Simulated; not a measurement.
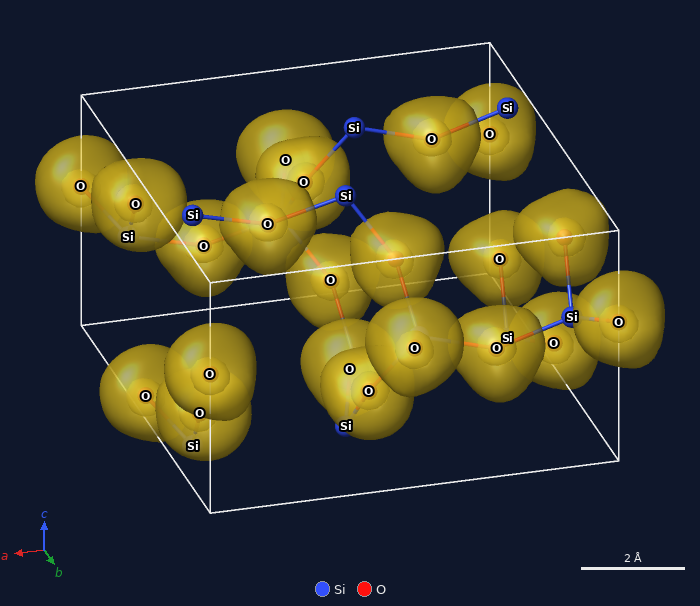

Figure. SiO₂. Isosurface of the electron localisation function at 0.7 (yellow), seen at an oblique angle. Only the valence region is drawn (cores and ρ < 0.01 e/Å³ removed). Sticks mark near contacts.

Space group Ama2; a structure from a database of computed crystals, not necessarily the ambient phase; computed pressure about 4 GPa in this cell.

Level of theory: Kohn-Sham DFT of a periodic cell, PBE, built-in PAW.

In a PAW calculation such maps are meaningful between the atoms, not at the nuclei.

### Describe the localisation domains.

At this value the surface marks out 16 regions on O in which the atom's valence shell and bonds are merged, counted in one cell of 24 atoms. Regions shared between cells count once.

Values along the shortest contacts:
Si–O (1.61 Å): the ELF peaks at about 0.85 between the atoms: a polar covalent bond.

### Does the calculation make it a metal, or give it a gap?

It is gapped, with a Kohn–Sham gap of 5.8 eV on the k-point mesh, an upper bound to the gap of this method.

The PBE single point behind this (12 atoms in its input) needed 46 s of wall time on 4 threads of Arm Neoverse V1, with a peak memory of 1.1 GiB. Launch command: `dft run input.yaml --threads 4 --pin off --max-ram 11264MiB --backend cpu --events-out ev --progress --plain --runs-dir out`. The host was shared, so the time is rough. The program was a development build.
